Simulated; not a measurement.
# P_Mg in MgO (Fm-3m): charge-transition levels and formation energies

Wanted: the transition levels of a substitutional impurity in MgO (Fm-3m), from a cell of 54 host atoms with 1 Mg taken out and 1 P put in.

Main program and level: unnamed code; place-levels on r2SCAN runs: charge-transition levels and formation energies with image-charge correction and potential alignment at the atomic sites; PAW set soft_1.

Experimental background.

“Electronic structure of alkaline earth and post-transition metal oxides” (2009, arxiv:0908.1581) quotes from earlier work for MgO, rocksalt (bulk crystal): band gap (literature experimental gap) 7.83 eV [Literature value based on experiment; other listed experimental values range from 7.7 to …].

### 1. The starting structure

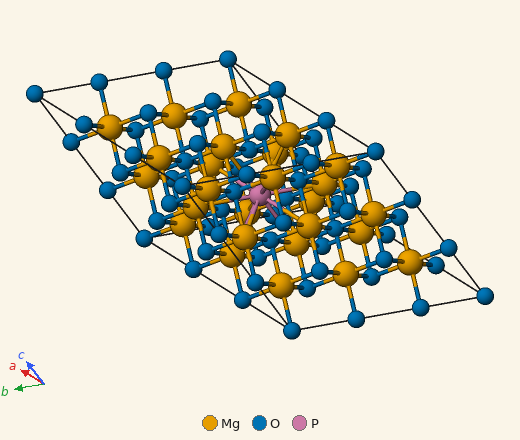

The cell as given, from a free direction (magnesium orange, oxygen blue, phosphorus pink). Bonds to atoms that aren't drawn are left out. Some periodic images of atoms are drawn too.

The cell holds 54 atoms: 26 Mg, 27 O and 1 P. Cell: a = 8.925 Å, b = 8.925 Å, c = 8.925 Å, α = 60.0°, β = 60.0°, γ = 60.0°. It derives from MgO (space group Fm-3m). Nearest the centre at fractional (0.667, 0.667, 0.333): P51 at 0.00 Å, O28 at 2.10 Å, O44 at 2.10 Å, O32 at 2.10 Å, O34 at 2.10 Å, O46 at 2.10 Å, O50 at 2.10 Å, Mg9 at 2.98 Å.

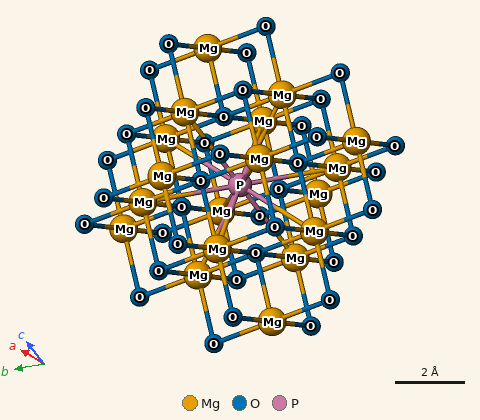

The atoms within 5 Å of the centre.

Screening for the image-charge correction: ε∞ = 3.24, ε0 = 10.37, from a response run on this crystal (DFPT, PBEsol) at that run's own cell.

The cell's shortest repeat is 8.9 Å.

### 2. The runs of each charge state

Levels follow from differences of total energies between charge states, each relaxed by itself.

Each atom starts 0.05 Å or so off its site in a random direction: a symmetric start keeps its symmetry, and would miss off-centre moves and Jahn–Teller distortions. Forces are taken at one point at (¼, ¼, ¼). The cell holds 1 electron more than the neutral one, with a uniform background that keeps it neutral on the whole.

The sampling was tested on the host first: at the k-points planned (1x1x1 shifted 0.25 0.25 0.25) its energy lies 0.020 eV an atom from the dense-mesh value, under the bound of 0.02 eV set for this test; that bounds the host's error, not the defect's.

One of the inputs; charge, spin and start change from state to state.

File qm1.relax/input.yaml:

```yaml
crystal:
  lattice:
    - [0.0, 6.31124291, 6.31124291]
    - [6.31124291, 0.0, 6.31124291]
    - [6.31124291, 6.31124291, 0.0]
  atoms:
    - { symbol: Mg, position: [0.0, 0.0, 0.0] }
    - { symbol: O, position: [0.16666667, 0.16666667, 0.16666667] }
[... 6 atom lines left out ...]
    - { symbol: Mg, position: [0.0, 0.33333333, 0.33333333] }
[... 3 atom lines left out ...]
    - { symbol: Mg, position: [0.0, 0.66666667, 0.0] }
[... 1 atom line left out ...]
    - { symbol: Mg, position: [0.0, 0.66666667, 0.33333333] }
[... 5 atom lines left out ...]
    - { symbol: Mg, position: [0.33333333, 0.0, 0.33333333] }
[... 6 atom lines left out ...]
    - { symbol: O, position: [0.5, 0.5, 0.5] }
[... 1 atom line left out ...]
    - { symbol: O, position: [0.5, 0.5, 0.83333333] }
[... 1 atom line left out ...]
    - { symbol: O, position: [0.5, 0.83333333, 0.16666667] }
    - { symbol: Mg, position: [0.33333333, 0.66666667, 0.33333333] }
    - { symbol: O, position: [0.5, 0.83333333, 0.5] }
    - { symbol: Mg, position: [0.33333333, 0.66666667, 0.66666667] }
[... 1 atom line left out ...]
    - { symbol: Mg, position: [0.66666667, 0.0, 0.0] }
[... 1 atom line left out ...]
    - { symbol: Mg, position: [0.66666667, 0.0, 0.33333333] }
[... 4 atom lines left out ...]
    - { symbol: O, position: [0.83333333, 0.5, 0.16666667] }
    - { symbol: Mg, position: [0.66666667, 0.33333333, 0.33333333] }
    - { symbol: O, position: [0.83333333, 0.5, 0.5] }
    - { symbol: Mg, position: [0.66666667, 0.33333333, 0.66666667] }
[... 1 atom line left out ...]
    - { symbol: Mg, position: [0.66666667, 0.66666667, 0.0] }
    - { symbol: O, position: [0.83333333, 0.83333333, 0.16666667] }
    - { symbol: P, position: [0.66666667, 0.66666667, 0.33333333] }
[... 1 atom line left out ...]
    - { symbol: Mg, position: [0.66666667, 0.66666667, 0.66666667] }
    - { symbol: O, position: [0.83333333, 0.83333333, 0.83333333] }
  host:
    repeats: [3, 3, 3]
    atoms:
      - { symbol: Mg, position: [0.0, 0.0, 0.0] }
      - { symbol: O, position: [0.5, 0.5, 0.5] }
total_charge: -1
basis:
  ecutwfc: 500
  xc_grid: 2
hamiltonian:
  xc: r2scan
  pseudopotentials: { kind: paw, paw: { folder: soft_1 } }
kpoints:
  mp_grid: { grid: [1, 1, 1], shift: [0.25, 0.25, 0.25] }
scf:
  occupations: { method: fixed }
  max_iter: 80
output:
  forces: true
  charged_corrections:
    epsilon: 3.24
    static_epsilon: 10.37
    defect_position: [0.666667, 0.666667, 0.333333]
relax:
  f_tol: 0.02
  max_steps: 80
  random_displacement: { amplitude: 0.05, seed: 3995 }
checkpoint:
  write: "../qm1.relax.run"
  compress: false
  write_wavefunctions: true
  write_every: 100000
```

Started as:

```
$ dft run input.yaml --threads 4 --pin off --max-ram 7536MiB --backend cpu --events-out ev --progress --plain --runs-dir out
```

Defect states can disperse in a cell of this size, so the energy is taken again at a 2×2×2 shifted mesh, on the relaxed structure.

The run of this state that the levels use, under r2SCAN:

File qm1.point/input.yaml:

```yaml
crystal:
  checkpoint: "../qm1.relax.run"
  host: checkpoint
total_charge: -1
basis:
  ecutwfc: 500
  xc_grid: 2
hamiltonian:
  xc: r2scan
  pseudopotentials: { kind: paw, paw: { folder: soft_1 } }
kpoints:
  mp_grid: { grid: [2, 2, 2], shift: [0.5, 0.5, 0.5] }
scf:
  occupations: { method: fermi_dirac, width: 0.01 }
  max_iter: 80
output:
  forces: true
  eigenvalues: true
  charged_corrections:
    epsilon: 3.24
    static_epsilon: 10.37
    defect_position: [0.666667, 0.666667, 0.333333]
  eigenstates: { localisation: true }
  populations: true
  band_densities: [{ bands: [v1, v1] }, { bands: [c1, c1] }]
  write_density: true
  write_potential: true
  volumetric_format: npy
checkpoint:
  read: "../qm1.relax.run"
  write: "../qm1.point.run"
  compress: false
  write_wavefunctions: false
  write_every: 100000
```

Relaxations under r2SCAN at one point at (¼, ¼, ¼); times on 4 threads of Arm Neoverse V2, shared host:

| charge | moment (μB) | occupations | outcome | steps | largest displacement against the far atoms (Å) | time |
| --- | --- | --- | --- | --- | --- | --- |
| −1 | 0 | fixed | converged | 21 | 0.70 | 2.8 min |
| 0 | 1 | fixed | converged | 22 | 0.37 | 6.9 min |
| +1 | 0 | fixed | converged | 14 | 0.35 | 1.9 min |
| +2 | 1 | fixed | converged | 10 | 0.31 | 3.2 min |

Single points under r2SCAN at a 2×2×2 shifted mesh; times on 4 threads of Arm Neoverse V2, shared host:

| charge | moment (μB) | occupations | outcome | time |
| --- | --- | --- | --- | --- |
| −1 | 0 | fermi-dirac | converged | 50 s |
| 0 | 1 | fermi-dirac | converged | 1.9 min |
| +1 | 0 | fermi-dirac | converged | 51 s |
| +2 | 1 | fermi-dirac | converged | 1.9 min |

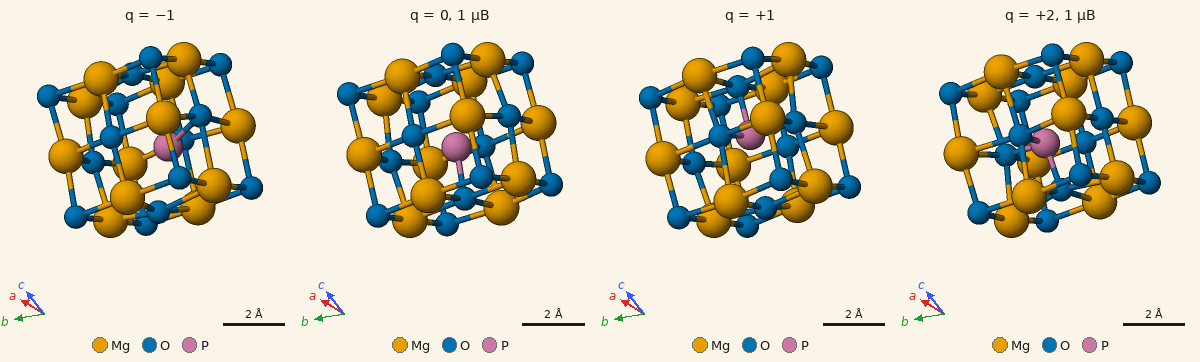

The structures near the centre after relaxation with r2SCAN, by charge.

Distances (Å) from P51 to the nearest atoms after relaxation with r2SCAN:

| charge | moment (μB) | 1. | 2. | 3. | 4. | 5. | 6. |
| --- | --- | --- | --- | --- | --- | --- | --- |
| −1 | 0 | O 1.85 | O 1.86 | O 2.29 | Mg 2.50 | Mg 2.52 | Mg 2.52 |
| 0 | 1 | O 1.78 | O 1.78 | O 2.43 | O 2.44 | O 2.48 | O 2.49 |
| +1 | 0 | O 1.73 | O 1.73 | O 1.73 | O 2.49 | O 2.49 | O 2.49 |
| +2 | 1 | O 1.66 | O 1.66 | O 1.66 | O 2.30 | O 2.30 | O 2.30 |

### 3. Placing the levels, r2SCAN

A charged cell interacts with its images and the background, and its potential has another zero than the host's. place-levels removes the first by a point-charge model, screened by the static dielectric constant since the ions have relaxed around the charge, and the second by comparing potentials at atoms far from the defect.

The host is a run of the defect-free crystal in the same cutoffs, grids and k-points, so that basis and sampling errors cancel in part in the differences. The host is run in a cell of 2 atoms on a matching mesh. Its band edges are searched through the zone by a band path, so the gap is smaller than, or equal to, that on the mesh. Chemical potentials are energies per atom of Mg (hcp) and P (black phosphorus), run with the same functional and cutoff.

File levels.point.yaml:

```yaml
host:
  run: host.point.run
states: [qm1.point.run, q0_M1.point.run, qp1.point.run, qp2_M1.point.run]
geometry_from:
  qm1.point.run: qm1.relax.run
  q0_M1.point.run: q0_M1.relax.run
  qp1.point.run: qp1.relax.run
  qp2_M1.point.run: qp2_M1.relax.run
chemical_potentials:
  Mg:
    energy: -1926.407918
    dataset: "<sha256 of the dataset>"
  P:
    energy: -759.166194
    dataset: "<sha256 of the dataset>"
epsilon: 3.24
static_epsilon: 10.37
vertical:
  - { from: qm1.point.run, to: qm1.point_neutral.run }
  - { from: qp1.point.run, to: qp1.point_neutral.run }
  - { from: qp2_M1.point.run, to: qp2_M1.point_neutral.run }
```

Started as:

```
$ dft place-levels levels.point.yaml -- --threads 4 --pin off --max-ram 7536MiB
```

Numbers of over 12 decimals in the logs are rounded to 6 here.

What it wrote:

```text
[... repeated set-up lines and file paths are left out, and long positions are rounded to six places ...]
(+2/+1) 1.937 eV above the valence edge, 3.740 eV under the conduction edge
(+1/0) 4.617 eV above the valence edge, 1.061 eV under the conduction edge
(0/-1) 4.923 eV above the valence edge, 0.754 eV under the conduction edge
formation energy of charge +2: +1.834 eV with the Fermi level at the valence edge
formation energy of charge +1: +3.772 eV with the Fermi level at the valence edge
formation energy of charge 0: +8.389 eV with the Fermi level at the valence edge
formation energy of charge -1: +13.312 eV with the Fermi level at the valence edge
vertical -1 to 0: no energy, since no alignment is typed
  the change from vertical[0].from (qm1.point.run) to vertical[0].to (qm1.point_neutral.run): by its potential at epsilon 3.24 it stands at 0.607 0.594 0.276, with an rms radius of about 1.3 Å (0.7 0.8 0.7 Å across the planes of the cell's vectors); [...]
vertical +1 to 0: no energy, since no alignment is typed
  the change from vertical[1].from (qp1.point.run) to vertical[1].to (qp1.point_neutral.run): by its potential at epsilon 3.24 it stands at 0.547 0.548 0.477, with an rms radius of about 3.4 Å (2.1 2.1 1.5 Å across the planes of the cell's vectors); [...]
vertical +2 to 0: no energy, since no alignment is typed
  the change from vertical[2].from (qp2_M1.point.run) to vertical[2].to (qp2_M1.point_neutral.run): by its potential at epsilon 3.24 it stands at 0.654 0.694 0.319, with an rms radius of about 3.0 Å (1.8 1.7 1.8 Å across the planes of the cell's vectors); [...]
  edges by r2scan, gap 5.678 eV; the host is sampled to repeats of 17.85 Å
  the defect's cells are sampled to repeats of 17.85 Å, like sampling
  charge +2: -66301.0026 eV with its correction of +1.084 eV, at epsilon 10.37, aligned at sites: +0.0378 eV, mean over 21 atomic sites at or beyond 4.46 Å from the defect at [0.6667, 0.6667, 0.3333], with +0.000000 for the charge's moments and without [...]
  charge +1: -66291.3807 eV with its correction of +0.306 eV, at epsilon 10.37, aligned at sites: +0.0537 eV, mean over 21 atomic sites at or beyond 4.46 Å from the defect at [0.6667, 0.6667, 0.3333], with -0.000000 for the charge's moments and without [...]
  charge 0: +0.000 eV for its dipole among its images, +0.059 omitted
  charge -1: -66266.4712 eV with its correction of +0.195 eV, at epsilon 10.37, aligned at sites: +0.0573 eV, mean over 21 atomic sites at or beyond 4.46 Å from the defect at [0.6667, 0.6667, 0.3333], with +0.000000 for the charge's moments and without [...]
  of states[3] (qp2_M1.point.run): it parts from the run at its places by a charge that spreads by about 1.8 Å along one vector (1.3 Å or more is wide), by its potential at epsilon 3.24, taken for that of held ions (one typed too small widens it), where the [...]
  of states[2] (qp1.point.run): it parts from the run at its places by a charge that spreads by about 2.1 Å along one vector (1.3 Å or more is wide), by its potential at epsilon 3.24, taken for that of held ions (one typed too small widens it), where the cell [...]
  of states[1] (q0_M1.point.run): its alignment with the host at atomic sites is doubtful: the cell is too small to show whether the defect's potential has decayed: take a larger one; [...]
  of states[0] (qm1.point.run): its alignment with the host at atomic sites is doubtful: the cell is too small to show whether the defect's potential has decayed: take a larger one
  of vertical[0].to (qm1.point_neutral.run): stability_check_not_made
  of vertical[1].from (qp1.point.run): it parts from the run at its places by a charge that spreads by about 2.1 Å along one vector (1.3 Å or more is wide), by its potential at epsilon 3.24, taken for that of held ions (one typed too small widens it), where [...]
  of vertical[1].to (qp1.point_neutral.run): its moments are held at its close (magnetization.spin_locking), by a field of 0.264 eV a Bohr magneton, and its energy and levels are of the state that this holds: a run that lets them go can end lower; [...]
  of vertical[2].from (qp2_M1.point.run): stability_check_not_made; [...]
  of vertical[2].to (qp2_M1.point_neutral.run): it set out from the moments of a save, which an earlier run chose (saved_moments_taken); [...]
```

The job ended after 0.34 s (4 threads of Arm Neoverse V2, shared host).

Levels between the charges placed, in eV above the valence top:

|  | gap (eV) | (+2/+1) | (+1/0) | (0/−1) |
| --- | --- | --- | --- | --- |
| r2SCAN | 5.68 | 1.94 | 4.62 | 4.92 |

Corrections by state:

| charge | moment (μB) | image terms and alignment (eV) | band filling (eV) | ε used | over the lowest of its charge, as the program ranks them, band filling apart (eV) |
| --- | --- | --- | --- | --- | --- |
| +2 | 1.0 | 1.084 | - | 10.37 | 0.000 |
| +1 | 0.0 | 0.306 | - | 10.37 | 0.000 |
| 0 | 1.0 | 0.000 | - | - | 0.000 |
| −1 | 0.0 | 0.195 | - | 10.37 | 0.000 |

The charged structures listed were also run neutral, and place-levels reads from each pair, by the potential or the spins, how wide the charge is by which they differ; that can be the carrier of either run.

| charge | rms radius (Å) | spread where it is widest against the cell (Å) | wide from (Å) | reading |
| --- | --- | --- | --- | --- |
| +2 | 3.0 | 1.80 | 1.26 | wide |
| +1 | 3.4 | 2.14 | 1.26 | wide |
| −1 | 1.3 | 0.75 | 1.26 | narrow |

The neutral runs of these pairs need not share the spin of the lowest neutral state, and very wide values only mean spread over the cell.

From the program's caveats on the states, each cut to its opening words:

- charge +2 (1 μB): it parts from the run at its places by a charge that spreads by about 1.8 Å along one vector (1.3 Å or more is wide), by its potential at epsilon 3.24, taken [...]
- charge +2 (1 μB), +1, 0 (1 μB), −1: its alignment with the host at atomic sites is doubtful: the cell is too small to show whether the defect's potential has decayed: take a larger one
- charge +2 (1 μB): the far atoms show a dipole or second moment of the defect's charge, for which the correction takes or leaves out 0.213 eV: further moments aren't read, and [...]
- charge +2 (1 μB), 0 (1 μB): flagged: stability check not made
- charge +1: it parts from the run at its places by a charge that spreads by about 2.1 Å along one vector (1.3 Å or more is wide), by its potential at epsilon 3.24, taken [...]
- charge +1: the far atoms show a dipole or second moment of the defect's charge, for which the correction takes or leaves out 0.418 eV: further moments aren't read, and [...]
- charge 0 (1 μB): the far atoms show a dipole or second moment of the defect's charge, for which the correction takes or leaves out 0.059 eV: further moments aren't read, and [...]

The host's formation energy from the elements is -2.963 eV per atom; it sets how far the chemical potentials can move.

Limit set by the element alone; other compounds of these elements are not counted. Chemical potentials from the elements' reference states: Mg 0.00 eV, O -5.93 eV, P 0.00 eV. Formation energies (Mg-rich), with the Fermi level at the valence top and at the conduction bottom (gap 5.68 eV):

| charge | at valence top (eV) | at conduction bottom (eV) | correction included (eV) |
| --- | --- | --- | --- |
| +2 | 1.83 | 13.19 | 1.08 |
| +1 | 3.77 | 9.45 | 0.31 |
| 0 | 8.39 | 8.39 | 0.00 |
| −1 | 13.31 | 7.63 | 0.19 |

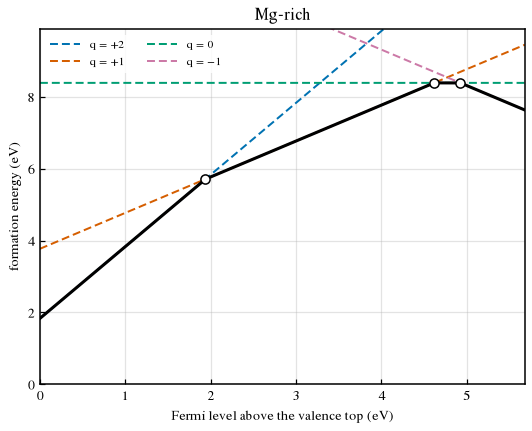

Formation energy against Fermi level; the thick line follows the lowest charge state and circles mark the transition levels.

Limit set by the element alone; other compounds of these elements are not counted. Chemical potentials from the elements' reference states: O 0.00 eV, Mg -5.93 eV, P 0.00 eV. Formation energies (O-rich), with the Fermi level at the valence top and at the conduction bottom (gap 5.68 eV):

| charge | at valence top (eV) | at conduction bottom (eV) | correction included (eV) |
| --- | --- | --- | --- |
| +2 | -4.09 | 7.26 | 1.08 |
| +1 | -2.15 | 3.52 | 0.31 |
| 0 | 2.46 | 2.46 | 0.00 |
| −1 | 7.39 | 1.71 | 0.19 |

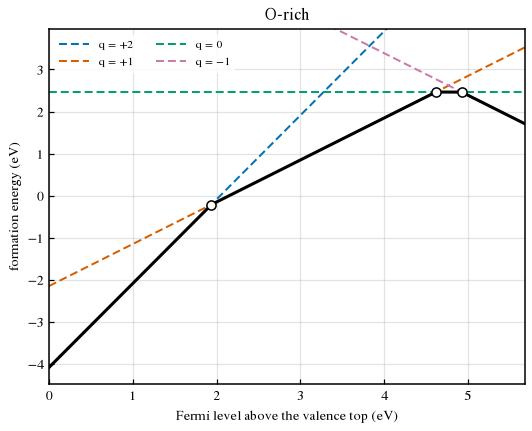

Formation energy against Fermi level; the thick line follows the lowest charge state and circles mark the transition levels.

### 4. The same at the relaxations' own k-points

The relaxations' own energies give the levels at their sampling, for comparison.

File levels.relax_mesh.yaml:

```yaml
host:
  run: host.relax.run
states: [qm1.relax.run, q0_M1.relax.run, qp1.relax.run, qp2_M1.relax.run]
chemical_potentials:
  Mg:
    energy: -1926.407918
    dataset: "<sha256 of the dataset>"
  P:
    energy: -759.166194
    dataset: "<sha256 of the dataset>"
```

Started as:

```
$ dft place-levels levels.relax_mesh.yaml -- --threads 4 --pin off --max-ram 7536MiB
```

What it wrote:

```text
(+2/+1) 1.840 eV above the valence edge, 3.819 eV under the conduction edge
(+1/0) 4.600 eV above the valence edge, 1.059 eV under the conduction edge
(0/-1) 4.810 eV above the valence edge, 0.849 eV under the conduction edge
formation energy of charge +2: +1.840 eV with the Fermi level at the valence edge
formation energy of charge +1: +3.680 eV with the Fermi level at the valence edge
formation energy of charge 0: +8.280 eV with the Fermi level at the valence edge
formation energy of charge -1: +13.089 eV with the Fermi level at the valence edge
  edges by r2scan, gap 5.659 eV; the host is sampled to repeats of 8.93 Å
[... the lines on each state left out ...]
```

Elapsed: 0.11 s, on 4 threads.

Levels between neighbouring charges, in eV above the valence top:

|  | gap (eV) | (+2/+1) | (+1/0) | (0/−1) |
| --- | --- | --- | --- | --- |
| one point at (¼, ¼, ¼) | 5.66 | 1.84 | 4.60 | 4.81 |
| a 2×2×2 shifted mesh | 5.68 | 1.94 | 4.62 | 4.92 |

Going from one point at (¼, ¼, ¼) to a 2×2×2 shifted mesh moves the levels that carry no band-filling term by up to 0.11 eV and formation energies against the elements by up to 0.22 eV.

### 5. Summary of results

```json
{"gap of the host": "5.68 eV (r2SCAN)", "level (plus 2/plus 1)": "1.94 eV above the valence top", "level (plus 1/0)": "4.62 eV above the valence top", "level (0/minus 1)": "4.92 eV above the valence top", "lowest of the charges placed, just above the valence top (0.02 eV)": "+2", "lowest of the charges placed, just below the conduction bottom (0.02 eV)": "−1", "lowest formation energy at mid-gap of the charges run, Mg-rich": "6.61 eV", "lowest formation energy at mid-gap of the charges run, O-rich": "0.69 eV"}
```

Of the charges placed (−1, 0, +1 and +2), the lowest changes at 1.94 eV (+2/+1), 4.62 eV (+1/0) and 4.92 eV (0/−1) above the valence top, in a gap of 5.68 eV. Charges above +2 and below −1 were not placed, so these runs say nothing of levels that involve them. States placed: +2 at 1 μB; +1 at 0 μB; 0 at 1 μB; −1 at 0 μB. Other spin states or structures, where not listed, weren't placed. P is taken at its element; compounds, which aren't counted here, bound the chemical potentials and would shift these formation energies. Going from one point at (¼, ¼, ¼) to a 2×2×2 shifted mesh moves the levels that carry no band-filling term by up to 0.11 eV and formation energies against the elements by up to 0.22 eV. The program doubts the alignment of potentials for at least one state, a sign that the cell is small. Limits: the images are only 8.9 Å apart; r2SCAN makes the gap too small and tends to spread out bound carriers; where a gas molecule sets a chemical potential or the host's formation energy, its binding is uncorrected; force components of up to 0.16 eV/Å remain in a run at the final settings.

Computed beside measured:

| quantity | measured | r2SCAN |
| --- | --- | --- |
| band gap (least gap of the host) (eV) | 7.83 | 5.68 (-2.15 eV) |

Measured values from arxiv:0908.1581 (2009).

Verdict: The band gap is off by -2.15 eV: a clear miss. Local and semilocal functionals usually give gaps below the measured ones. Zero-point and thermal motion shift the measured gap.

[Logs are printed without paths, hosts, clocks, repeated set-up lines and the standing remarks that a program may print on its own settings, such as how far it seeks lower states.]

[Hosts, paths, dates, database ids (printed as entryN), source tags and the programs' standing remarks are cut or masked in the printed files.]

[Where a table of states has a column of steps, it counts the stored structures, which are thinned; the runs took as many ionic steps or more.]

[A defect's name tells the site on which it was built; relaxed atoms can leave that site.]

[For some hosts the program warned that the k-mesh of the response run may be too coarse for force constants and the static dielectric constant; such warnings are not shown here.]
